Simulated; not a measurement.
# Band extrema and thermoelectric coefficients of ZrO2, part 2 of 3

Wanted: the gap, valleys, effective masses and constant-relaxation-time transport of ZrO2.

DFT PBEsol, scalar-relativistic, plane waves, PAW; PAW set soft_1.

So far, gap on the ground-state mesh (eV): step 2 (a first look on a coarse mesh) 3.87; step 3 (relaxation) 3.90; step 4 (tight relaxation) 3.90. The relaxed cell has a = 3.998, c = 10.654 Å (conventional setting).

## Step 5: Bands over the whole zone

Transport needs the bands over the whole zone. They are solved at fixed density on 12×12×12 points, with empty bands.

input.yaml reads:

```yaml
crystal:
  lattice:
    - [-1.9990836612, 1.9990836612, 5.3268049303]
    - [1.9990836612, -1.9990836612, 5.3268049303]
    - [1.9990836612, 1.9990836612, -5.3268049303]
  atoms:
    - { symbol: Zr, position: [0.0, 0.0, 0.0] }
    - { symbol: Zr, position: [0.75, 0.25, 0.5] }
    - { symbol: O, position: [0.7986569672, 0.7986569672, 0.0] }
    - { symbol: O, position: [0.2013430328, 0.2013430328, 0.0] }
    - { symbol: O, position: [0.9513430328, 0.4513430328, 0.5] }
    - { symbol: O, position: [0.5486569672, 0.0486569672, 0.5] }
kpoints:
  mp_grid: { grid: [8, 8, 8] }
  band_path:
    path:
      - [[0.0, 0.0, 0.0], [0.0, 0.0, 0.5], [0.25, 0.25, 0.25], [0.0, 0.5, 0.0], [0.0, 0.0, 0.0], [0.5, 0.5, -0.5], [0.28521019, 0.71478981, -0.28521019]]
      - [[-0.28521019, 0.28521019, 0.28521019], [0.0, 0.0, 0.0]]
      - [[0.0, 0.0, 0.5], [-0.07042038, 0.07042038, 0.5]]
      - [[0.5, 0.5, -0.07042038], [0.5, 0.5, -0.5]]
    npoints: 8
hamiltonian:
  xc: pbesol
  pseudopotentials: { kind: paw, paw: { folder: soft_1 }, xc_functional: pbe }
scf:
  occupations: { method: gaussian, width: 0.01 }
  n_extra_bands: 12
output:
  eigenvalues: true
  boltztrap: { nscf_kmesh: [12, 12, 12] }
basis:
  ecutwfc: 600.0
checkpoint:
  read: start.run
  write: ck
  compress: false
  write_wavefunctions: false
  write_every: 100000
```

Run with:

```sh
dft run input.yaml --threads 4 --pin off --max-ram 16384MiB --backend cpu --events-out ev --progress --plain --runs-dir out
```

Numbers of over 12 decimals in the logs are rounded to 6 here.

What it wrote:

```text
Warning: checkpoint.read: basis.xc_grid differs: saved 2, current 1 (points along each axis for each point of the dense box; where the key is left out runs that use forces, runs that use the stress, dielectric runs by a finite field, finite-displacement phonons, runs of phonons.displacement_patterns under a GGA or a meta-GGA, phonons by method: dfpt, dielectric runs by the response, runs on support functions, runs on [...]
[...]
Crystal: 6 atoms, lattice volume = 85.151 Å³
Basis set: ecut = 600 eV, 2797 PW (Γ), FFT grids on a1+a3, a2+a3, a3
Bands: 36, of which v1, the nominal top of the filled ones, is band 24 counted from 1 (23 counted from 0)
Symmetry: 16 space group operations
[...]
k-points: 59 of 512
[...]
SCF iter   2: F=-10511.311417 eV  HF=-10511.311417 eV  |F-HF|=9.82e-11  |Δ(HF+E_count)|=   1.34e-7  Δρ=5.62e-7  dr2=1.15e-10  ethr=1.00e-12  ⟨swp⟩=5.6  Hψ=6647  notcnv=0
SCF 1 converged in 2 iterations: F = -10511.311417 eV  dr2 = 1.15e-10
[...]
NSCF: frozen V_eff on 76 k-points
[...]
SCF converged after 2 iterations
Free energy (F): -10511.311417 eV
[...]
Internal energy: -10511.311417 eV  (E = F + TS)
E sigma→0 (E₀):  -10511.311417 eV
Fermi energy:    8.808827 eV
[...]
--- Band table (eV; the first three rows and the last of 59) ---
  k-point 0: bands = [... 20 lower, 6.5518, 6.5518, 6.5830, 6.5830, 10.7613, 11.8729, 12.4617, 13.2912, ... 8 higher]
  k-point 1: bands = [... 20 lower, 6.2138, 6.2797, 6.3021, 6.6743, 11.3354, 11.9697, 12.8636, 12.9417, ... 8 higher]
  k-point 2: bands = [... 20 lower, 5.7624, 6.0821, 6.5449, 6.7724, 11.8865, 12.1823, 12.4921, 12.6156, ... 8 higher]
  k-point 58: bands = [... 20 lower, 6.2405, 6.2405, 6.8563, 6.8563, 11.2707, 11.2707, 13.2602, 13.2602, ... 8 higher]
```

The job ended after 14 s (4 threads of Intel Xeon Platinum 8259CL at 2.50GHz (Skylake/Cascade Lake), shared host; peak memory 0.68 GiB; 52 s of CPU time).

The electronic bands at the labelled points (eV, zero at the Fermi level of the run; v1 is the highest filled band, c1 the lowest empty one):

| point | v4 | v3 | v2 | v1 | c1 | c2 | c3 | c4 |
| --- | --- | --- | --- | --- | --- | --- | --- | --- |
| Γ | -2.26 | -2.26 | -2.23 | -2.23 | 1.95 | 3.06 | 3.65 | 4.48 |
| X | -3.31 | -3.31 | -2.03 | -2.03 | 3.38 | 3.38 | 3.61 | 3.61 |
| P | -2.99 | -2.99 | -2.20 | -2.20 | 3.43 | 3.43 | 3.54 | 3.54 |
| N | -3.31 | -2.60 | -2.49 | -2.21 | 3.40 | 3.44 | 3.94 | 4.04 |
| Γ | -2.26 | -2.26 | -2.23 | -2.23 | 1.95 | 3.06 | 3.65 | 4.48 |
| M | -2.57 | -2.57 | -1.95 | -1.95 | 2.46 | 2.46 | 4.45 | 4.45 |
| S | -2.85 | -2.63 | -2.54 | -2.19 | 3.34 | 3.43 | 3.92 | 4.09 |
| jump to S0 | -2.85 | -2.63 | -2.54 | -2.19 | 3.34 | 3.43 | 3.92 | 4.09 |
| Γ | -2.26 | -2.26 | -2.23 | -2.23 | 1.95 | 3.06 | 3.65 | 4.48 |
| jump to X | -3.31 | -3.31 | -2.03 | -2.03 | 3.38 | 3.38 | 3.61 | 3.61 |
| R | -3.18 | -3.18 | -2.05 | -2.05 | 3.35 | 3.35 | 3.62 | 3.62 |
| jump to G | -3.18 | -3.18 | -2.05 | -2.05 | 3.35 | 3.35 | 3.62 | 3.62 |
| M | -2.57 | -2.57 | -1.95 | -1.95 | 2.46 | 2.46 | 4.45 | 4.45 |

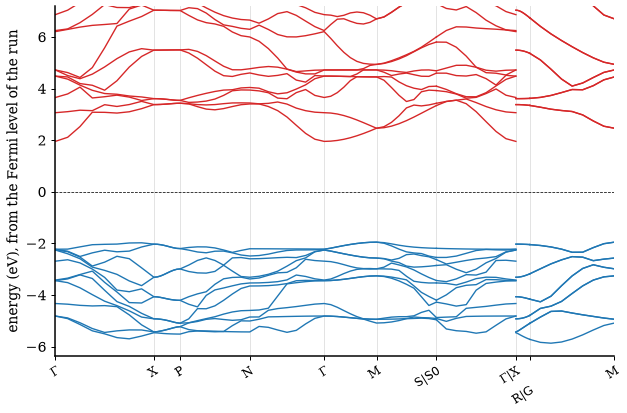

Electronic bands along the path; lines of filled and empty bands in two colours.

The path shows an indirect gap of 3.90 eV (valence top at M, conduction bottom at Γ). The least direct gap is 4.12 eV.

## Step 6: Locating the extrema

An extremum need not lie on a mesh point. Small steps around each candidate give slope and curvature, and a Newton step moves towards the true extremum.

input.yaml, the sections that differ from step 5:

```yaml
kpoints:
  mp_grid: { grid: [8, 8, 8] }
output:
  eigenvalues: true
  eigenstates:
    kpoints:
      - [0.0, 0.0, 0.416666667]
      - [-0.022252114, 0.022252114, 0.438918781]
      - [0.022252114, -0.022252114, 0.438918781]
      - [0.059293502, 0.059293502, 0.357373165]
      - [0.0, 0.0, 0.448135908]
      - [-0.031469241, 0.031469241, 0.416666667]
      - [0.026192217, 0.057661458, 0.39047445]
      - [-0.057661458, -0.026192217, 0.474328125]
      - [0.057661458, 0.026192217, 0.39047445]
      - [-0.026192217, -0.057661458, 0.474328125]
      - [0.022252114, -0.022252114, 0.394414553]
      - [-0.022252114, 0.022252114, 0.394414553]
      - [-0.059293502, -0.059293502, 0.475960169]
      - [0.0, 0.0, 0.385197425]
      - [0.031469241, -0.031469241, 0.416666667]
      - [-0.026192217, -0.057661458, 0.442858883]
      - [0.057661458, 0.026192217, 0.359005209]
      - [-0.057661458, -0.026192217, 0.442858883]
      - [0.026192217, 0.057661458, 0.359005209]
# crystal, hamiltonian, scf, basis, checkpoint: as in step 5
```

What it wrote:

```text
[...]
Crystal: 6 atoms, lattice volume = 85.151 Å³
Basis set: ecut = 600 eV, 2797 PW (Γ), FFT grids on a1+a3, a2+a3, a3
Bands: 36, of which v1, the nominal top of the filled ones, is band 24 counted from 1 (23 counted from 0)
Symmetry: 16 space group operations
[...]
k-points: 59 of 512
[...]
SCF iter   2: F=-10511.311417 eV  HF=-10511.311417 eV  |F-HF|=9.82e-11  |Δ(HF+E_count)|=   1.34e-7  Δρ=5.62e-7  dr2=1.15e-10  ethr=1.00e-12  ⟨swp⟩=5.6  Hψ=6647  notcnv=0
SCF 1 converged in 2 iterations: F = -10511.311417 eV  dr2 = 1.15e-10
[...]
SCF converged after 2 iterations
Free energy (F): -10511.311417 eV
[...]
Internal energy: -10511.311417 eV  (E = F + TS)
E sigma→0 (E₀):  -10511.311417 eV
Fermi energy:    8.808827 eV
[...]
--- Band table (eV; the first three rows and the last of 59) ---
  k-point 0: bands = [... 20 lower, 6.5518, 6.5518, 6.5830, 6.5830, 10.7613, 11.8729, 12.4617, 13.2912, ... 8 higher]
  k-point 1: bands = [... 20 lower, 6.2138, 6.2797, 6.3021, 6.6743, 11.3354, 11.9697, 12.8636, 12.9417, ... 8 higher]
  k-point 2: bands = [... 20 lower, 5.7624, 6.0821, 6.5449, 6.7724, 11.8865, 12.1823, 12.4921, 12.6156, ... 8 higher]
  k-point 58: bands = [... 20 lower, 6.2405, 6.2405, 6.8563, 6.8563, 11.2707, 11.2707, 13.2602, 13.2602, ... 8 higher]
```

The job ended after 4.3 s (4 threads; peak memory 0.6 GiB; 15 s of CPU time).

## Step 7: Curvature at the band edges

The curvature is taken from levels at small steps around each extremum, in 13 directions and at two step lengths.

input.yaml, the sections that differ from step 6:

```yaml
output:
  eigenvalues: true
  eigenstates:
    kpoints:
      - [0.0, 0.0, 0.0]
      - [-0.002545312, 0.002545312, 0.002545312]
      - [0.002545312, -0.002545312, 0.002545312]
      - [0.006782299, 0.006782299, -0.006782299]
      - [0.0, 0.0, 0.003599615]
      - [-0.003599615, 0.003599615, 0.0]
      - [0.002996002, 0.006595617, -0.002996002]
      - [-0.006595617, -0.002996002, 0.006595617]
      [... 151 more points cut here ...]
# crystal, kpoints, hamiltonian, scf, basis, checkpoint: as in step 6
```

What it wrote:

```text
[...]
Crystal: 6 atoms, lattice volume = 85.151 Å³
Basis set: ecut = 600 eV, 2797 PW (Γ), FFT grids on a1+a3, a2+a3, a3
Bands: 36, of which v1, the nominal top of the filled ones, is band 24 counted from 1 (23 counted from 0)
Symmetry: 16 space group operations
[...]
k-points: 59 of 512
[...]
SCF iter   2: F=-10511.311417 eV  HF=-10511.311417 eV  |F-HF|=9.82e-11  |Δ(HF+E_count)|=   1.34e-7  Δρ=5.62e-7  dr2=1.15e-10  ethr=1.00e-12  ⟨swp⟩=5.6  Hψ=6647  notcnv=0
SCF 1 converged in 2 iterations: F = -10511.311417 eV  dr2 = 1.15e-10
[...]
SCF converged after 2 iterations
Free energy (F): -10511.311417 eV
[...]
Internal energy: -10511.311417 eV  (E = F + TS)
E sigma→0 (E₀):  -10511.311417 eV
Fermi energy:    8.808827 eV
[...]
--- Band table (eV; the first three rows and the last of 59) ---
  k-point 0: bands = [... 20 lower, 6.5518, 6.5518, 6.5830, 6.5830, 10.7613, 11.8729, 12.4617, 13.2912, ... 8 higher]
  k-point 1: bands = [... 20 lower, 6.2138, 6.2797, 6.3021, 6.6743, 11.3354, 11.9697, 12.8636, 12.9417, ... 8 higher]
  k-point 2: bands = [... 20 lower, 5.7624, 6.0821, 6.5449, 6.7724, 11.8865, 12.1823, 12.4921, 12.6156, ... 8 higher]
  k-point 58: bands = [... 20 lower, 6.2405, 6.2405, 6.8563, 6.8563, 11.2707, 11.2707, 13.2602, 13.2602, ... 8 higher]
```

The job ended after 13 s (4 threads; peak memory 0.69 GiB).

Numbers from this step:

- gap: 3.905 eV
- least direct gap at the extrema: 4.178 eV

Principal masses from central differences at 0.008 and 0.03 1/Å; none where several bands meet, where no mass tensor could be fitted or where the gap at the point is too small for a parabola. Band extrema:

| band | point | k1 | k2 | k3 | valleys in the zone | degeneracy | E - E_VBM (eV) | direct gap there (eV) | m1 (m_e) | m2 (m_e) | m3 (m_e) | DOS mass of one valley (m_e) | conductivity mass (m_e) | non-parabolicity (1/eV) |
| --- | --- | --- | --- | --- | --- | --- | --- | --- | --- | --- | --- | --- | --- | --- |
| conduction | Γ | 0 | 0 | 0 | 1 | 1 | 3.905 | 4.178 | 0.443 | 0.443 | 2.27 | 0.764 | 0.605 | - |
| valence | M | -0.5 | -0.5 | -0.5 | 1 | 2 | 0 | 4.414 | - | - | - | - | - | - |
| valence | Γ-X 0.83 | 0 | 0 | 0.4142 | 4 | 1 | -0.0209 | 5.142 | 1.04 | 2.64 | 2.76 | 1.96 | 1.76 | - |

Cartesian directions of the cell. Directional masses, by row:

| band | point | branch from the edge | offset from the edge (eV) | m along 100 (m_e) | m along 010 (m_e) | m along 001 (m_e) | m along 110 (m_e) | m along 101 (m_e) | m along 011 (m_e) | m along 111 (m_e) |
| --- | --- | --- | --- | --- | --- | --- | --- | --- | --- | --- |
| conduction | Γ | 1 | 0 | 0.443 | 0.443 | 2.27 | 0.443 | 0.742 | 0.742 | 0.605 |
| valence | M | 1 | 0 | 1.37 | 1.37 | 3.47 | 0.885 | 1.96 | 1.96 | 1.21 |
| valence | M | 2 | 0 | 0.655 | 0.655 | 3.47 | 0.885 | 1.1 | 1.1 | 1.15 |
| valence | Γ-X 0.83 | 1 | 0 | 2.7 | 2.7 | 1.04 | 2.64 | 1.5 | 1.5 | 1.74 |

Band alignment, in eV, zero at the valence-band maximum:

|  | energy (eV) |
| --- | --- |
| conduction Γ | 3.90 |
| valence M | 0.00 |
| valence M | 0.00 |
| valence Γ-X 0.83 | -0.02 |

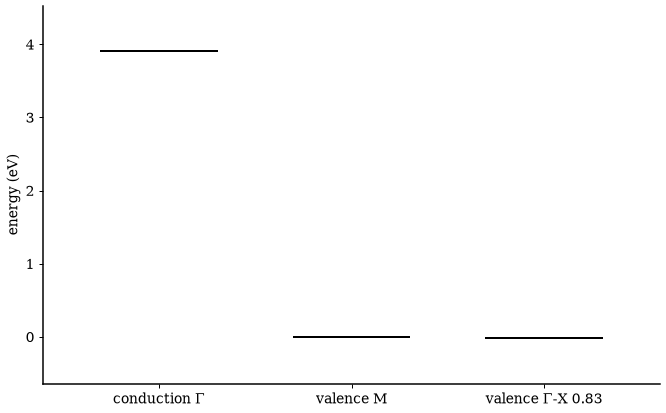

Band alignment.

The refined gap is 3.905 eV, within a few meV of the value on the ground-state mesh.

(Continued in part 3 of 3.)

[Launcher and loader lines and one remark on files are left out of these logs.]

[Logs are printed without paths, hosts, clocks, repeated set-up lines and the standing remarks that a program may print on its own settings, such as how far it seeks lower states.]

[Hosts, paths, dates, database ids (printed as entryN), source tags and the programs' standing remarks are cut or masked in the printed files.]
